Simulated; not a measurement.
# SbAs: structure and electronic properties, part 3 of 3

This session takes SbAs and sets out to find the equilibrium cell and compute bands, density of states and charges.

DFT r2SCAN+D3(BJ), scalar-relativistic, plane waves, PAW. Earlier steps stand in the parts before.

## 4. Electronic structure at the relaxed geometry

input.yaml

```yaml
crystal:
  lattice:
    - [2.0248272008, 1.1690345295, 3.6135873778]
    - [-2.0248272008, 1.1690345295, 3.6135873778]
    - [0.0, -2.3380690589, 3.6135873778]
  atoms:
    - { symbol: Sb, position: [0.230677753, 0.230677753, 0.230677753] }
    - { symbol: As, position: [0.769320247, 0.769320247, 0.769320247] }
basis:
  ecutwfc: 500
kpoints:
  mp_grid: { grid: [12, 12, 12] }
  band_path:
    path:
      - [[0.0, 0.0, 0.0], [-0.5, -0.5, -0.5], [-0.5, -0.23643949, -0.76356051]]
      - [[-0.23643949, 0.23643949, -0.5], [0.0, 0.0, -0.5], [0.0, 0.0, 0.0], [0.0, 0.36821975, -0.36821975]]
      - [[-0.36821975, 0.0, -0.63178025], [-0.5, 0.0, -0.5], [0.0, 0.0, 0.0]]
    npoints: 14
hamiltonian:
  xc: r2scan
  dispersion: d3bj
scf:
  occupations: { method: gaussian, width: 0.1 }
  n_extra_bands: 6
output:
  forces: true
  stress: true
  eigenvalues: true
  populations: true
  dos: { projected: true, de: 0.02, nscf_kmesh: { grid: [18, 18, 18] } }
  bader: true
  write_density: true
  write_potential: true
  elf: true
  volumetric_format: npy
```

On the command line:

```bash
$ dft run input.yaml --threads 2 --pin off --max-ram 5120MiB --backend cpu --events-out ev --progress --plain --runs-dir out
```

Log:

```text
Warning: the engine holds no damping parameters fitted to this dispersion correction and functional, so the run takes those fitted to r2scan beside the three-body term, which d3bj leaves out (hamiltonian.dispersion, under Limitations)
Warning: RAYON_NUM_THREADS=2 ignored (pool sized by the plan → 2); use --threads N
scf.n_extra_bands = 6 over 15 filled bands (N_el = 30.0): the run solves 21 bands
Engine: dft, x86_64-unknown-linux-gnu
Pseudopotentials: kind: paw
Pseudopotential: Sb, paw, valence charge 15, recommended cutoff 500 eV (meta_gga), Sb.paw
Pseudopotential: As, paw, valence charge 15, recommended cutoff 500 eV (meta_gga), As.paw
Functional definition: r2SCAN
  parameter k0 = 0.174
  parameter k1 = 0.065
  parameter a1 = 4.9479
  exchange = r2scan_x(k0 = k0, k1 = k1, a1 = a1)
  correlation = r2scan_c
Crystal: 2 atoms, lattice volume = 51.322 Å³
Basis set: ecut = 500 eV, 1309 PW (Γ), exchange–correlation on 128×128×128 points (64 copies of the dense FFT grid, shifted against one another)
Bands: 21, of which v1, the nominal top of the filled ones, is band 15 counted from 1 (14 counted from 0)
Symmetry: 6 space group operations
Space group: R3m (ITA 160), of the structure as read, at distance tolerance 3.7e-5 Å
k-points: 189 of 1728 (time reversal used)
Non-local potential: Sb, projectors of the file, l = 0: 2, l = 1: 2, l = 2: 2, l = 3: 2
Non-local potential: As, projectors of the file, l = 0: 2, l = 1: 2, l = 2: 3, l = 3: 1
PAW form: soft (Blöchl's): semilocal exchange-correlation on the pseudo side does not see the compensation charge
PAW frozen core: Sb, regenerated for the run's functional (the file was generated under x = pbe(κ = 0.804, μ = 0.2195149727645171), c = pbe(β = 0.06672455060314922))
PAW frozen core: As, regenerated for the run's functional (the file was generated under x = pbe(κ = 0.804, μ = 0.2195149727645171), c = pbe(β = 0.06672455060314922))
PAW one-centre angular grid: Sb, 590 points (default); XC on 160 Gauss nodes
PAW one-centre angular grid: As, 590 points (default); XC on 160 Gauss nodes
Initial density: superposition of atomic densities (neutral atoms: chi_scale 0, normalization atom), corrected by the library's trained network
Initial wavefunctions: pseudopotential atomic-orbital guess
Functional: x = r2scan, c = r2scan; τ floored in thin density (d = 2e-4 eV/Å³)
SCF iter   1: F=—  HF=-11364.108288 eV  |F-HF|=—  |Δ(HF+E_count)|=         —  Δρ=4.80e-3  dr2=9.67e-3  dr2_τ=2.12e-3  ethr=1.77e-3  ⟨swp⟩=6.2  Hψ=20206  notcnv=0  defer=5
preconditioner: auto → Kerker (q_TF=auto, 2.495 Å⁻¹)  [metal: Δε(μ)=0.046 eV  Ē_g=11.773 eV  σ=0.100 eV  W_gap=0.25  n_scr=14 (ndim 8)  ℏωp=16.4 eV  f_vac=0.003  D(μ)=0.17/eV (n_scr^D=0)]
SCF iter   2: F=—  HF=-11364.119700 eV  |F-HF|=—  |Δ(HF+E_count)|=   1.14e-2  Δρ=2.89e-3  dr2=3.75e-3  dr2_τ=3.41e-5  ethr=3.22e-5  ⟨swp⟩=2.0  Hψ=9129  notcnv=0  defer=321
SCF iter   3: F=—  HF=-11364.119916 eV  |F-HF|=—  |Δ(HF+E_count)|=   2.16e-4  Δρ=1.31e-3  dr2=9.17e-4  dr2_τ=9.04e-6  ethr=1.25e-5  ⟨swp⟩=2.0  Hψ=4723  notcnv=0  defer=321
SCF iter   4: F=—  HF=-11364.119971 eV  |F-HF|=—  |Δ(HF+E_count)|=   5.44e-5  Δρ=2.92e-4  dr2=5.79e-5  dr2_τ=6.23e-7  ethr=3.06e-6  ⟨swp⟩=3.0  Hψ=6485  notcnv=0  defer=321
SCF iter   5: F=—  HF=-11364.119982 eV  |F-HF|=—  |Δ(HF+E_count)|=   1.08e-5  Δρ=1.02e-4  dr2=7.71e-6  dr2_τ=9.70e-8  ethr=1.93e-7  ⟨swp⟩=2.2  Hψ=4317  notcnv=0  defer=321
SCF iter   6: F=—  HF=-11364.119983 eV  |F-HF|=—  |Δ(HF+E_count)|=   1.72e-6  Δρ=2.93e-5  dr2=4.35e-7  dr2_τ=6.33e-9  ethr=2.57e-8  ⟨swp⟩=2.0  Hψ=4506  notcnv=0  defer=321
SCF iter   7: F=-11364.119984 eV  HF=-11364.119984 eV  |F-HF|=8.44e-9  |Δ(HF+E_count)|=   2.22e-7  Δρ=8.46e-6  dr2=3.02e-8  dr2_τ=1.38e-9  ethr=3.33e-10  ⟨swp⟩=13.9  Hψ=30941  notcnv=0
SCF 1 converged in 7 iterations: F = -11364.119984 eV  dr2 = 3.02e-8
NSCF: frozen V_eff on 101 k-points
NSCF: frozen V_eff on 580 k-points
SCF converged after 7 iterations
Free energy (F): -11364.119984 eV
Harris-Foulkes:  -11364.119984 eV  (|F-HF|=8.44e-9)
Internal energy: -11364.119185 eV  (E = F + TS)
E sigma→0 (E₀):  -11364.119584 eV
Entropy (-TS):   -0.000799 eV (-0.399 meV/atom)
Fermi energy:    10.451648 eV
--- Per-component energies (eV) ---
  E_band       = -421.949366
  E_kinetic    = 308.781065
  E_local      = -3283.905458  (includes V_loc(G=0)·N_el)
  E_nonlocal   = -307.454504
  E_hartree    = 1660.767281
  E_xc         = -201.515447
  E_vxc        = -187.145971  (∫ρ·V_xc dr)
  E_paw        = -6448.724801  (= ΣΔE_a)
  E_vpaw       = -285.115511  (= ΣTr[D̂ρ^β])
  E_aug_tail   = -0.000007  (compensation charges beyond the density's cutoff)
  E_vtau       = 11.358282  (kinetic-family band-sum trace: ∫τ·v_τ [+ j·A + Jᵃ·Aᵃ] dr)
  E_ewald      = -3090.696968
  E_disp       = -0.418975  (pairwise vdW)
  E_core_change = -0.951371  (= ΣΔE_core)
  E_smearing   = -0.000799  (= −TS)
  E_closure    = 0.000000  (closes the sum)
  Σ components = -11364.119984   (vs F -11364.119984, Δ=0.00e0)
--- Forces (eV/Å), atoms counted from 1 ---
  atom   1  Sb     0.00000000     0.00000000     0.00005966
  atom   2  As    -0.00000000    -0.00000000    -0.00004740
  max |Σ_I F_I| component: 1.23e-5 eV/Å
--- Stress (GPa, compression-positive) ---
        0.000251       0.000000       0.000000
        0.000000       0.000251      -0.000000
        0.000000      -0.000000      -0.009561
  P = ⅓ Tr σ = -0.0030 GPa (-0.030 kbar)
--- Band table (eV; the first three rows and the last of 189) ---
  k-point 0: bands = ["-26.4179", "-26.4179", "-26.4013", "-26.4013", "-26.3925", "-19.9675", "-19.9675", "-19.9314", "-19.9314", "-19.9218", "-4.0881", "5.0225", "7.9292", "8.2564", "8.2564", "12.5680", "13.4741", "13.4741", "16.6845", "16.6845", "16.9805"]
  k-point 1: bands = ["-26.4179", "-26.4178", "-26.4013", "-26.4013", "-26.3924", "-19.9677", "-19.9669", "-19.9317", "-19.9317", "-19.9213", "-4.0019", "4.6393", "7.9646", "8.2214", "8.3727", "12.6023", "13.2606", "13.3099", "16.2190", "16.6457", "16.6757"]
  k-point 2: bands = ["-26.4178", "-26.4175", "-26.4013", "-26.4013", "-26.3923", "-19.9683", "-19.9652", "-19.9323", "-19.9323", "-19.9200", "-3.7451", "3.7314", "7.9350", "8.1336", "8.7047", "12.4150", "12.7912", "12.8562", "15.8891", "16.5413", "16.9209"]
  k-point 188: bands = ["-26.4177", "-26.4177", "-26.4006", "-26.4006", "-26.3921", "-19.9696", "-19.9696", "-19.9288", "-19.9288", "-19.9198", "-2.6135", "0.5724", "8.6631", "8.6631", "9.9421", "10.8801", "10.8801", "11.9842", "18.4073", "20.5289", "20.5289"]
--- Löwdin populations: 2 sites ---
  site symbol       q [e]
     0     Sb     14.6474
     1     As     15.2779
  spilling = 0.002489 (of n_electrons = 30.000000)
--- Bader charges: 2 sites ---
  site symbol  charge [e]  shift [e]
     0     Sb      0.4401     0.0000
     1     As     -0.4401     0.0000
  estimated error of the sums over rays = 3.8e-4 e
```

Wall time 2.4 min (2 threads of Intel Xeon at 2.50GHz (Skylake/Cascade Lake), shared host); peak memory 0.83 GiB.

Site by site:

```csv
atom,Löwdin electrons,Bader charge (e),Bader volume (Å³)
Sb1,14.65,+0.44,26.2
As2,15.28,-0.44,25.1
```

From bands.tsv, the levels nearest the Fermi level at the path's corners, in eV from the Fermi level:

```tsv
point	band 12	band 13	band 14	band 15	band 16	band 17	band 18	band 19
Γ	-5.43	-2.52	-2.19	-2.19	2.12	3.02	3.02	6.23
T	-9.88	-1.79	-1.79	-0.51	0.43	0.43	1.53	7.96
H2	-9.80	-5.71	-5.45	-1.15	1.00	5.08	5.11	6.97
H0	-9.80	-5.71	-5.45	-1.15	1.00	5.08	5.11	6.97
L	-10.52	-2.58	-2.48	-0.39	-0.29	0.56	0.87	8.61
Γ	-5.43	-2.52	-2.19	-2.19	2.12	3.02	3.02	6.23
S0	-9.91	-6.02	-3.67	-3.34	3.12	3.37	5.08	6.19
S2	-9.91	-6.02	-3.67	-3.34	3.12	3.37	5.08	6.19
F	-8.95	-6.02	-4.28	-4.20	1.74	5.42	6.34	7.28
Γ	-5.43	-2.52	-2.19	-2.19	2.12	3.02	3.02	6.23
```

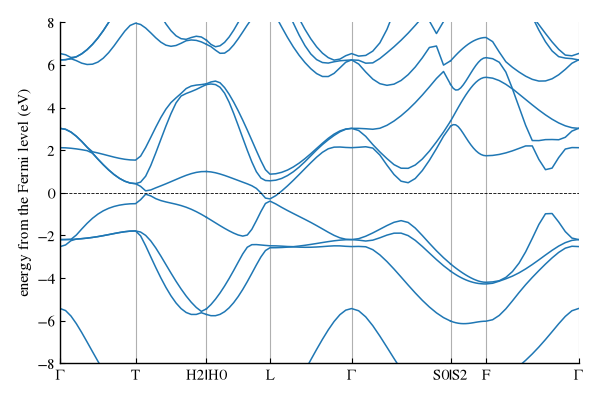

Bands along the path. Deeper bands lie below the window drawn.

Counts of states by energy window (eV from the Fermi level), total and by projection:

```
from  to  total  Sb 5s  Sb 5p  As 4p
  -8  -7   0.19   0.08   0.01   0.03
  -7  -6   0.13   0.03   0.03   0.04
  -6  -5   0.76   0.02   0.35   0.37
  -5  -4   1.09   0.03   0.48   0.56
  -4  -3   1.38   0.04   0.56   0.73
  -3  -2   1.38   0.06   0.51   0.74
  -2  -1   0.93   0.09   0.39   0.40
  -1   0   0.41   0.04   0.15   0.18
   0   1   0.70   0.04   0.36   0.21
   1   2   1.31   0.07   0.63   0.46
   2   3   1.43   0.05   0.62   0.50
   3   4   1.22   0.02   0.53   0.44
   4   5   0.84   0.01   0.33   0.30
   5   6   1.30   0.01   0.28   0.25
```

A further 24 or so states lie below the table's range.

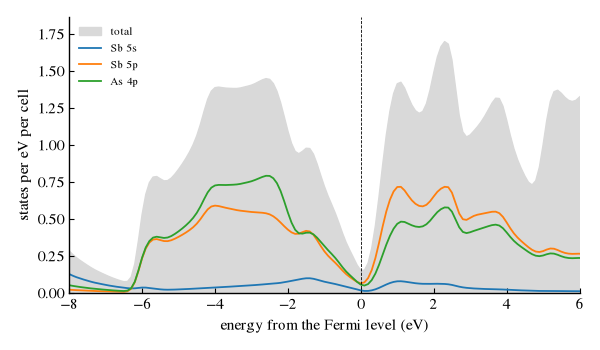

Total and projected density of states, smoothed over about 0.40 eV.

Axes a, b and c in the maps are those of this run's conventional cell (a, b, c = 4.050, 4.050, 10.841 Å).

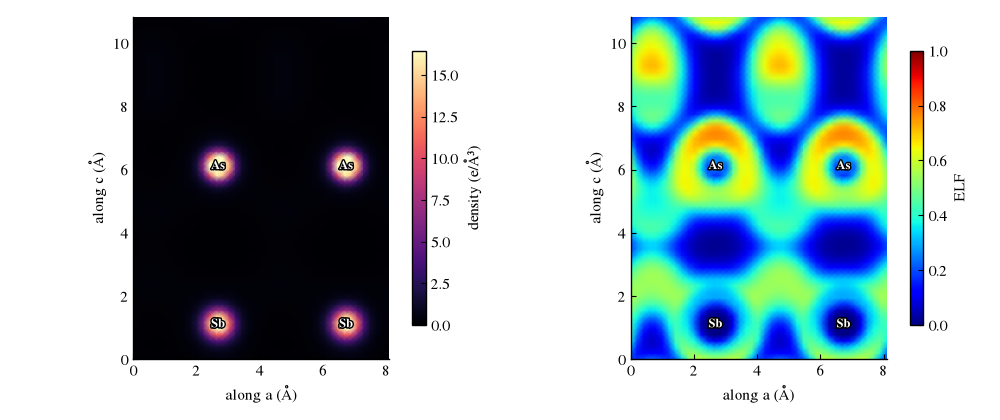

Density (left) and ELF (right) in a lattice plane of the grid's cell (edges 4.05 and 10.84 Å, at 0.333 of the third edge), which holds Sb and As. Only atoms in the plane are labelled; the density scale stops at 16.44 e/Å³. Both are smooth fields of the valence electrons: close to the nuclei they are not physical.

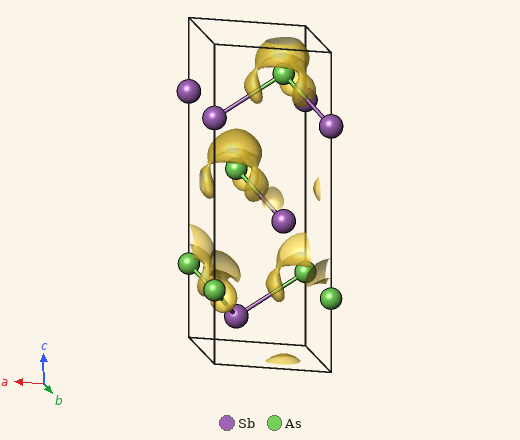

Surface of ELF = 0.67, drawn in one cell.

Outside the cores ELF peaks at 0.77 beside As, off the lines to its neighbours, 1.0 Å from As; 0.73 on the As–Sb line, 1.2 Å from As; 0.64 beside Sb, off the lines to its neighbours, 1.4 Å from Sb.

## 5. Outcome

What follows sums up all 3 parts. Changes of volume or cell count from the first structure of part 1.

| quantity | value |
| --- | --- |
| relaxed cell (conventional) | a = 4.050 Å, b = 4.050 Å, c = 10.841 Å, α = 90.00°, β = 90.00°, γ = 120.00° |
| space group (0.01 Å) | R3m (No. 160) |
| volume | 25.66 Å³/atom |
| gap | none (metal) |
| states at the Fermi level | 0.11 per eV per cell |
| Bader charges | Sb +0.44, As -0.44 e |

**Reading.** The cell shrank by 3.5 % in volume on relaxing. A measured lattice constant a of SbAs is 4.0655 Å (300 K; “Antimony arsenide: Chemical ordering in the compound SbAs”, 2012, arxiv:1210.1986); the calculated 4.050 Å misses it by -0.4 %. Measured lattice constant c of SbAs: 10.889 Å (300 K; “Antimony arsenide: Chemical ordering in the compound SbAs”, 2012, arxiv:1210.1986). This calculation gives 10.841 Å (-0.4 %). That is the cell relaxed with r2SCAN+D3(BJ), without thermal expansion or zero-point motion. Bands cross the Fermi level: a metal at this level of theory. Of the projected weight within 0.25 eV of the Fermi level, the largest part is Sb 5p (42 %) and As 4p (37 %). Charge transfer between the atoms is moderate (Bader charges up to 0.4 e). These runs have no spin-orbit coupling; with Sb it would split and shift bands.
